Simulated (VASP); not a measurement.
# LiNbO3: structure and properties in VASP, part 3 of 5

How well does LDA reproduce what experiment finds for LiNbO3? The cell is relaxed first, and properties follow on it. The start is a cell from a database of measured crystal structures.

VASP 6.6.1, plane waves and PAW; the level of theory is named at each step.

So far. Step 3 (Second relaxation): It ends with a largest force of 0.010 eV/Å and a pressure of -0.05 GPa. The volume moved by under 0.01 %: the run met its threshold at the first step. Step 4 (Single point with fields (LDA)): In this run the pressure is -0.04 GPa, small enough to go on. The relaxed cell has a = 5.064, c = 13.675 Å (conventional setting).

## (5) Bands along the symmetry lines (LDA)

Level of this step: LDA; plane waves and PAW (Li_sv, Nb_sv, O) (VASP).

The mesh alone shows little of the dispersion and can miss band extrema, so KPOINTS_OPT adds a path through the symmetry points after the self-consistent cycle.

Contents of INCAR:

```
SYSTEM = LiNbO3
PREC = Accurate
ENCUT = 650
EDIFF = 1E-06
NELM = 100
ISMEAR = 0
SIGMA = 0.05
LREAL = .FALSE.
ALGO = Normal
GGA = CA
NBANDS = 58
LASPH = .TRUE.
LORBIT = 11
LWAVE = .FALSE.
LCHARG = .FALSE.
KPAR = 8
```

Contents of POSCAR:

```
LiNbO3
1.0
    2.5318544503      1.4617668484      4.5584486399
   -2.5318544503      1.4617668484      4.5584486399
    0.0000000000     -2.9235336969      4.5584486399
Li Nb O
2 2 6
Direct
    0.2817193126      0.2817193126      0.2817193126
    0.7817193126      0.7817193126      0.7817193126
    0.9982165085      0.9982165085      0.9982165085
    0.4982165085      0.4982165085      0.4982165085
    0.1062264688      0.3673936902      0.7182590200
    0.7182590200      0.1062264688      0.3673936902
    0.3673936902      0.7182590200      0.1062264688
    0.2182590200      0.8673936902      0.6062264688
    0.8673936902      0.6062264688      0.2182590200
    0.6062264688      0.2182590200      0.8673936902
```

Contents of KPOINTS:

```
Automatic mesh
0
Gamma
6 6 6
0 0 0
```

Contents of KPOINTS_OPT:

```
Line mode
12
Line-mode
Reciprocal
  0.00000000   0.00000000   0.00000000 GAMMA
  0.50000000   0.00000000   0.00000000 L

  0.50000000   0.00000000   0.00000000 L
  0.50000000   0.23522035  -0.23522035 B1

  0.76477965   0.50000000   0.23522035 B
  0.50000000   0.50000000   0.50000000 Z

  0.50000000   0.50000000   0.50000000 Z
  0.00000000   0.00000000   0.00000000 GAMMA

  0.00000000   0.00000000   0.00000000 GAMMA
  0.36761018   0.00000000  -0.36761018 X

  0.63238982   0.36761018   0.00000000 Q
  0.50000000   0.50000000   0.00000000 F

  0.50000000   0.50000000   0.00000000 F
  0.63238982   0.63238982   0.23522035 P1

  0.63238982   0.63238982   0.23522035 P1
  0.50000000   0.50000000   0.50000000 Z

  0.50000000   0.00000000   0.00000000 L
  0.76477965   0.36761018   0.36761018 P
```

The projector-augmented-wave data sets are Li_sv, Nb_sv and O (LDA family, release 64).

Launch:

```console
mpirun -np 8 vasp_std
```

The log of the run:

```text
[... set-up lines as in an earlier step ...]
 entering main loop
       N       E                     dE             d eps       ncg     rms          rms(c)
DAV:   1     0.793045240520E+03    0.79305E+03   -0.38812E+04  3712   0.146E+03
DAV:   2    -0.260790797583E+02   -0.81912E+03   -0.76302E+03  3800   0.460E+02
DAV:   3    -0.989056257796E+02   -0.72827E+02   -0.71221E+02  5944   0.140E+02
DAV:   4    -0.105095540162E+03   -0.61899E+01   -0.61160E+01  6656   0.326E+01
DAV:   5    -0.105429791275E+03   -0.33425E+00   -0.33392E+00  5504   0.675E+00    0.272E+01
DAV:   6    -0.880949495269E+02    0.17335E+02   -0.39252E+01  5576   0.423E+01    0.909E+00
DAV:   7    -0.877441923303E+02    0.35076E+00   -0.50607E+00  6072   0.120E+01    0.573E+00
DAV:   8    -0.876428262819E+02    0.10137E+00   -0.60473E-01  6096   0.480E+00    0.119E+00
DAV:   9    -0.876352473926E+02    0.75789E-02   -0.63881E-02  5488   0.206E+00    0.113E+00
DAV:  10    -0.876344323806E+02    0.81501E-03   -0.16703E-02  5342   0.799E-01    0.171E-01
DAV:  11    -0.876342302545E+02    0.20213E-03   -0.21416E-03  5144   0.240E-01    0.472E-02
DAV:  12    -0.876342533216E+02   -0.23067E-04   -0.20973E-04  6276   0.968E-02    0.208E-02
DAV:  13    -0.876342559853E+02   -0.26637E-05   -0.14747E-05  5784   0.246E-02    0.106E-02
DAV:  14    -0.876342553407E+02    0.64455E-06   -0.61060E-06  5000   0.257E-02
   1 F= -.87634255E+02 E0= -.87634255E+02  d E =-.174926E-16
 Start KPOINTS_OPT (optional k-point list driver)
k-point batch [1-32\108]
       N       E                     dE             ncg
DAV:   1     0.443581809437E+04   -0.45972E+05     3712
DAV:   2    -0.215822925526E+05   -0.26018E+05     3744
DAV:   3    -0.238500207077E+05   -0.22677E+04     5808
DAV:   4    -0.240791846339E+05   -0.22916E+03     6552
DAV:   5    -0.240910558994E+05   -0.11871E+02     5472
DAV:   6    -0.240912590278E+05   -0.20313E+00     6086
DAV:   7    -0.240912681439E+05   -0.91161E-02     5416
DAV:   8    -0.240912683753E+05   -0.23140E-03     5672
DAV:   9    -0.240912683840E+05   -0.86948E-05     3904
DAV:  10    -0.240912683843E+05   -0.33210E-06     3112
[...]
k-point batch [97-108\108]
       N       E                     dE             ncg
DAV:   1     0.400399938053E+05   -0.21851E+05     1392
DAV:   2     0.302030702372E+05   -0.98369E+04     1400
DAV:   3     0.293352613092E+05   -0.86781E+03     2152
DAV:   4     0.292468684152E+05   -0.88393E+02     2504
DAV:   5     0.292427338509E+05   -0.41346E+01     2056
DAV:   6     0.292426883978E+05   -0.45453E-01     2304
DAV:   7     0.292426871782E+05   -0.12196E-02     1968
DAV:   8     0.292426871378E+05   -0.40416E-04     2216
DAV:   9     0.292426871368E+05   -0.10407E-05     1328
DAV:  10     0.292426871367E+05   -0.99568E-07     1288
```

It took 2.8 min on 8 MPI ranks of Intel Xeon Platinum 8259CL at 2.50GHz (Skylake/Cascade Lake), shared host; peak memory 4.1 GiB.

From OUTCAR (step 5):

```text
   k-points           NKPTS =     32   k-points in BZ     NKDIM =     32   number of bands    NBANDS=     58

   NELECT =      68.0000    total number of electrons

 E-fermi :   4.0248

 k-point     1 :       0.0000    0.0000    0.0000
  band No.  band energies     occupation
    ...
     30       3.1160      2.00000
     31       3.1276      2.00000
     32       3.2410      2.00000
     33       3.7230      2.00000
     34       3.7230      2.00000
     35       7.2052      0.00000
     36       7.2052      0.00000
     37       7.6304      0.00000
     38       8.9078      0.00000
     39       8.9078      0.00000
    ...

  Total       -0.0337506     -0.0337506     -0.0293696      0.0000000      0.0000000      0.0000000
  in kB       -0.5342033     -0.5342033     -0.4648618      0.0000000      0.0000000      0.0000000
  external PRESSURE =      -0.5110894 kB  Pullay stress =       0.0000000 kB

 POSITION                                       TOTAL-FORCE (eV/Angst)
 -----------------------------------------------------------------------------------
      0.00000     -0.00000      3.85261        -0.000000     -0.000000      0.009498
      0.00000     -0.00000     10.69028        -0.000000     -0.000000      0.009498
      0.00000     -0.00000     13.65096        -0.000000     -0.000000      0.004661
      0.00000     -0.00000      6.81328        -0.000000     -0.000000      0.004661
     -0.66124     -1.40753      5.43312         0.000989     -0.000403     -0.004720
      1.54958      0.13112      5.43312        -0.000146      0.001058     -0.004720
     -0.88834      1.27641      5.43312        -0.000844     -0.000655     -0.004720
     -1.64351     -0.18535      7.71234         0.000844     -0.000655     -0.004720
      0.66124      1.51600      7.71234        -0.000989     -0.000403     -0.004720
      0.98228     -1.33065      7.71234         0.000146      0.001058     -0.004720
 -----------------------------------------------------------------------------------
    total drift:                                0.000000      0.000000     -0.000796

  FREE ENERGIE OF THE ION-ELECTRON SYSTEM (eV)
  ---------------------------------------------------
  free  energy   TOTEN  =       -87.6342553407 eV

  energy  without entropy=      -87.6342553407  energy(sigma->0) =      -87.63425534

[... 8 parts as in an earlier step ...]

[... 8 further parts left out ...]
```

Spin-orbit coupling is off here; it would split degenerate levels.

Numbers from this step:

| Quantity | Value |
| --- | --- |
| bands | 58 |
| Fermi energy | 4.025 eV |
| pressure | -0.05111 GPa |
| least gap on mesh and path | 3.455 eV |
| least direct gap on mesh and path | 3.482 eV |
| conduction bottom at k | 0.5963, 0.4037, 0 |

The electronic bands at the labelled points (eV, zero at the valence-band top; v1 is the highest filled band, c1 the lowest empty one):

```
    point     v4     v3     v2     v1    c1    c2    c3    c4
        Γ  -0.62  -0.51  -0.02  -0.02  3.46  3.46  3.88  5.16
        L  -0.30  -0.30  -0.19  -0.19  3.92  3.92  4.75  4.75
       B1  -0.59  -0.59  -0.27  -0.27  3.86  3.86  4.73  4.73
jump to B  -0.59  -0.59  -0.27  -0.27  3.86  3.86  4.73  4.73
        Z  -0.30  -0.30  -0.30  -0.30  4.68  4.68  4.90  4.90
        Γ  -0.62  -0.51  -0.02  -0.02  3.46  3.46  3.88  5.16
        X  -0.71  -0.48  -0.41  -0.11  3.48  4.04  4.69  4.74
jump to Q  -0.71  -0.48  -0.41  -0.11  3.48  4.04  4.69  4.74
        F  -0.68  -0.67  -0.43  -0.24  3.53  4.05  4.56  4.66
       P1  -0.78  -0.61  -0.52  -0.12  3.87  4.03  4.62  4.84
        Z  -0.30  -0.30  -0.30  -0.30  4.68  4.68  4.90  4.90
jump to L  -0.30  -0.30  -0.19  -0.19  3.92  3.92  4.75  4.75
        P  -0.78  -0.61  -0.52  -0.12  3.87  4.03  4.62  4.84
```

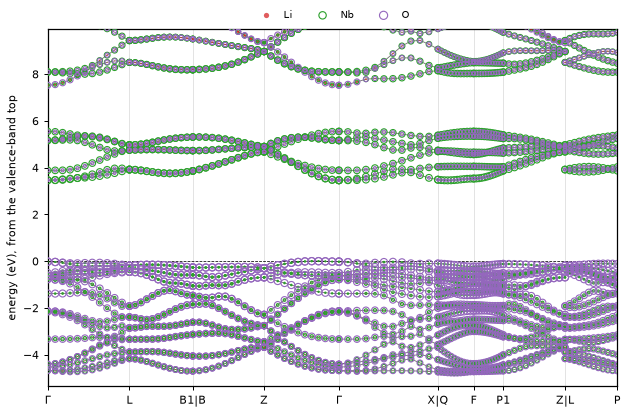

Electronic bands along the path; dots are coloured as in the legend, and their area grows with the weight.

The path finds the gap of the mesh within 0.02 eV, so the mesh comes close to both band edges.

## (6) Total and projected DOS (LDA)

A density of states needs more k-points than a total energy; ISMEAR = -5 takes tetrahedra, and LORBIT projects the states on the PAW spheres. The mesh is finer than in the run before.

Changes to INCAR since step 5:

```diff
@@ -5,3 +5,3 @@
 NELM = 100
-ISMEAR = 0
+ISMEAR = -5
 SIGMA = 0.05
@@ -16 +16,2 @@
 KPAR = 8
+NEDOS = 2001
```

POSCAR is that of step 5.

Contents of KPOINTS:

```
Automatic mesh
0
Gamma
8 8 8
0 0 0
```

Launch:

```console
mpirun -np 8 vasp_std
```

The log of the run:

```text
[... set-up lines as in an earlier step ...]
 entering main loop
       N       E                     dE             d eps       ncg     rms          rms(c)
DAV:   1     0.795328789062E+03    0.79533E+03   -0.38765E+04  7540   0.146E+03
DAV:   2    -0.251896689827E+02   -0.82052E+03   -0.76740E+03  7740   0.459E+02
DAV:   3    -0.988114628442E+02   -0.73622E+02   -0.71980E+02 12000   0.140E+02
DAV:   4    -0.105058495487E+03   -0.62470E+01   -0.61689E+01 13400   0.329E+01
DAV:   5    -0.105429806475E+03   -0.37131E+00   -0.37089E+00 11368   0.698E+00    0.272E+01
DAV:   6    -0.880964848086E+02    0.17333E+02   -0.39210E+01 11344   0.423E+01    0.908E+00
DAV:   7    -0.877453219877E+02    0.35116E+00   -0.50438E+00 12264   0.120E+01    0.574E+00
DAV:   8    -0.876429263409E+02    0.10240E+00   -0.59279E-01 12384   0.480E+00    0.117E+00
DAV:   9    -0.876350250862E+02    0.79013E-02   -0.64625E-02 11160   0.206E+00    0.111E+00
DAV:  10    -0.876343666037E+02    0.65848E-03   -0.16471E-02 10564   0.782E-01    0.181E-01
DAV:  11    -0.876341418824E+02    0.22472E-03   -0.22568E-03 10736   0.247E-01    0.498E-02
DAV:  12    -0.876341627671E+02   -0.20885E-04   -0.17957E-04 12450   0.885E-02    0.182E-02
DAV:  13    -0.876341662838E+02   -0.35167E-05   -0.12146E-05 11136   0.184E-02    0.970E-03
DAV:  14    -0.876341657926E+02    0.49124E-06   -0.43554E-06  9830   0.219E-02
   1 F= -.87634166E+02 E0= -.87634166E+02  d E =0.000000E+00
```

Run time: 1.8 min. Hardware: 8 MPI ranks; peak memory 4.3 GiB; 13 min of CPU time.

From OUTCAR (step 6):

```text
   k-points           NKPTS =     65   k-points in BZ     NKDIM =     65   number of bands    NBANDS=     58

   NELECT =      68.0000    total number of electrons

 E-fermi :   3.7586

 k-point     1 :       0.0000    0.0000    0.0000
  band No.  band energies     occupation
    ...
     30       3.1160      2.00000
     31       3.1276      2.00000
     32       3.2410      2.00000
     33       3.7230      2.00000
     34       3.7230      2.00000
     35       7.2054      0.00000
     36       7.2054      0.00000
     37       7.6306      0.00000
     38       8.9080      0.00000
     39       8.9080      0.00000
    ...

  Total       -0.0344096     -0.0344096     -0.0299341      0.0000000      0.0000000      0.0000000
  in kB       -0.5446350     -0.5446350     -0.4737962      0.0000000      0.0000000      0.0000000
  external PRESSURE =      -0.5210221 kB  Pullay stress =       0.0000000 kB

 POSITION                                       TOTAL-FORCE (eV/Angst)
 -----------------------------------------------------------------------------------
      0.00000     -0.00000      3.85261        -0.000000     -0.000000      0.009506
      0.00000     -0.00000     10.69028        -0.000000     -0.000000      0.009506
      0.00000     -0.00000     13.65096        -0.000000     -0.000000      0.004384
      0.00000     -0.00000      6.81328        -0.000000     -0.000000      0.004384
     -0.66124     -1.40753      5.43312         0.000753     -0.000234     -0.004630
      1.54958      0.13112      5.43312        -0.000174      0.000769     -0.004630
     -0.88834      1.27641      5.43312        -0.000579     -0.000535     -0.004630
     -1.64351     -0.18535      7.71234         0.000579     -0.000535     -0.004630
      0.66124      1.51600      7.71234        -0.000753     -0.000234     -0.004630
      0.98228     -1.33065      7.71234         0.000174      0.000769     -0.004630
 -----------------------------------------------------------------------------------
    total drift:                                0.000000      0.000000     -0.001312

  FREE ENERGIE OF THE ION-ELECTRON SYSTEM (eV)
  ---------------------------------------------------
  free  energy   TOTEN  =       -87.6341657926 eV

  energy  without entropy=      -87.6341657926  energy(sigma->0) =      -87.63416579

[... 7 parts as in an earlier step ...]

[... 9 further parts left out ...]
```

This step gave:

- irreducible k-points: 65
- free energy (TOTEN): -87.6342 eV
- Fermi energy: 3.759 eV
- pressure: -0.05210 GPa
- valence top at k: 0.125, 0.125, 0.125
- conduction bottom at k: 0.125, 0.125, 0
- gap on the k-mesh: 3.460 eV
- least direct gap on the k-mesh: 3.482 eV

The density of states has structure finer than the step of the table below, so its rows give means over 1 eV, whole bins alone (the curve runs from -12.0 to 7.93 eV). Peaks (eV: height): total -4.7: 13.0, -0.4: 14.2, -0.1: 14.8, 4.8: 13.5; O p -4.7: 6.25, -1.5: 6.08, -0.4: 10.0, -0.1: 10.8; Nb d 3.9: 6.13, 4.7: 5.48, 4.8: 8.44, 5.2: 6.55; Nb p -2.2: 0.176, -1.5: 0.195, -1.1: 0.187, -0.7: 0.223; Nb s -4.7: 0.178, -3.9: 0.150, -3.5: 0.123, -3.3: 0.185.

States under -12.0 eV and over 7.9 eV are left out. The density of states by energy, zero at the valence-band top; means over each step; values in states/eV/cell:

```
energy (eV)   total     O p    Nb d    Nb p    Nb s      O s     Li p
         -6       0       0       0       0       0        0        0
         -5    2.47    1.17   0.648  0.0107  0.0321  0.00273  0.00577
         -4    6.50    3.06    1.21  0.0644   0.121   0.0276   0.0235
         -3    6.40    3.29   0.928   0.120   0.102   0.0505   0.0301
         -2    5.35    3.05   0.502   0.127  0.0536   0.0458   0.0225
         -1    9.61    6.31   0.441   0.168  0.0539   0.0406   0.0408
          0    5.69    4.08   0.109  0.0649  0.0126  0.00824   0.0167
          1       0       0       0       0       0        0        0
          2       0       0       0       0       0        0        0
          3   0.118  0.0121  0.0815  4.2e-4  9.4e-5   3.9e-4   2.2e-4
          4    4.57   0.655    2.99  0.0188  0.0144   0.0181  0.00869
          5    7.06    1.40    4.48  0.0291  0.0165   0.0300   0.0204
          6   0.255  0.0510   0.166  8.8e-4  2.7e-4   9.8e-4   6.2e-4
          7  6.2e-5       0       0       0  2.5e-6   1.2e-5        0
```

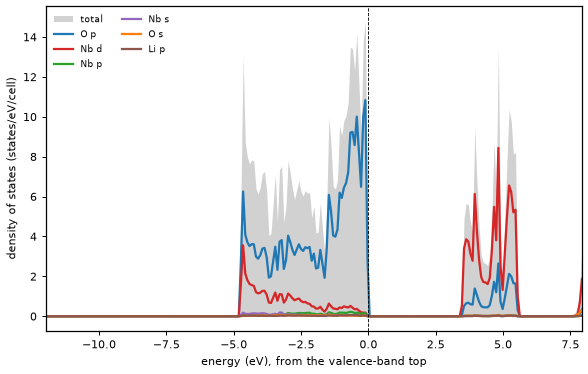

Density of states, plotted against energy.

The gap on this mesh is 3.46 eV. In the top eV of the valence band the largest shares in the PAW spheres are O p 70 %. The rest lies in smaller channels or between the spheres.

(Continued in part 4 of 5.)

[Lines on the potential files, build, host, timing and source positions are cut from VASP's logs without a mark.]

[Logs are printed without paths, hosts, clocks, repeated set-up lines and the standing remarks that a program may print on its own settings, such as how far it seeks lower states.]

[Hosts, paths, dates, database ids (printed as entryN), source tags and the programs' standing remarks are cut or masked in the printed files.]

[A measured line is paired with the nearest computed mode of its activity, which favours agreement.]

[In band tables of VASP the shares of atoms and orbitals are scaled to a sum of 1 inside the atoms' spheres.]
